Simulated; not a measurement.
**Single-point calculation of CH$_{6}$SeSi**

CH$_{6}$SeSi, computed with RKS BLYP-D4/def2-TZVPP.

The geometry comes from this level: PBE0-D4/def2-TZVP.

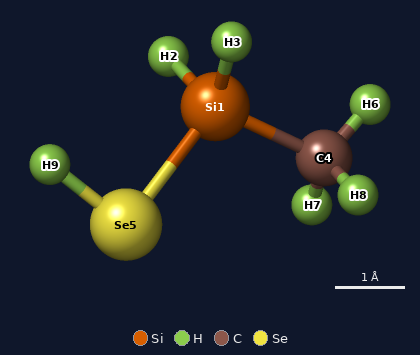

Fig. 1: The structure as given in the input (ball-and-stick view, seen at a tilt; atoms are numbered from 1 in the order of the input).

### Key numbers

```tsv
quantity	value
outcome	converged
total energy	−74364.1539 eV
mean-field energy	−74363.7585 eV
dispersion energy	−0.3954 eV
SCF solution under orbital rotations	stable
hardware	8 threads of Intel Xeon @ 2.50GHz, 180 GiB of memory available, shared host
wall time	1.8 s (CPU time 9 s)
peak memory	0.66 GiB
```

### The input
```yaml
crystal:
  periodic: [false, false, false]
  atoms:
    - {symbol: Si, position_ang: [-1.379751, 0.738280, -0.267484]}
    - {symbol: H, position_ang: [-1.441988, -0.746203, -0.324073]}
    - {symbol: H, position_ang: [-2.697470, 1.272445, -0.701823]}
    - {symbol: C, position_ang: [-0.002049, 1.396627, -1.338389]}
    - {symbol: Se, position_ang: [-0.927548, 1.416700, 1.868496]}
    - {symbol: H, position_ang: [-0.167076, 1.109587, -2.379801]}
    - {symbol: H, position_ang: [0.962703, 0.994829, -1.021729]}
    - {symbol: H, position_ang: [0.043511, 2.486533, -1.287865]}
    - {symbol: H, position_ang: [-2.114973, 0.754006, 2.422840]}
basis:
  gaussian: {orbitals: def2-TZVPP}
hamiltonian: {xc: {name: BLYP}, dispersion: d4}
```

Launch command:
```bash
dft run in.yaml --threads 8 --pin off --events-out ev --progress --plain --max-ram 19148MiB
```

### Log
```
Functional definition: BLYP
  name "BLYP"
  cite "Becke, Phys. Rev. A 38, 3098 (1988) doi:10.1103/PhysRevA.38.3098"
  cite "Lee, Yang & Parr, Phys. Rev. B 37, 785 (1988) doi:10.1103/PhysRevB.37.785"
  parameter beta = 0.0042
  parameter a = 0.04918
  parameter b = 0.132
  parameter c = 0.2533
  parameter d = 0.349
  exchange = b88_x(beta = beta)
  correlation = lyp_c(a = a, b = b, c = c, d = d)
1209 factors; their error is unknown
mean field evaluation 1: about -74354.2934 eV, gradient 6.5e1 eV
mean field evaluation 2: about -74340.0067 eV, gradient 8.7e1 eV
mean field evaluation 4: about -74363.7022 eV, gradient 6.1e0 eV
mean field evaluation 8: about -74363.8103 eV, gradient 1.5e-1 eV
mean field evaluation 16: about -74363.7581 eV, gradient 1.9e-4 eV
mean field -74363.75809745 eV, -2732.8177045156 hartree, gradient 6.9e-5 eV, S^2 0.000000; 0 other end points of the search recorded, 0 dependent functions left out
reference -74363.75845065 eV, -2732.8177174956 hartree; 30, 30 occupied and 175, 175 virtual orbitals, 1209 factors
Total energy: -74364.15389814 eV, -2732.8322499227 hartree
```
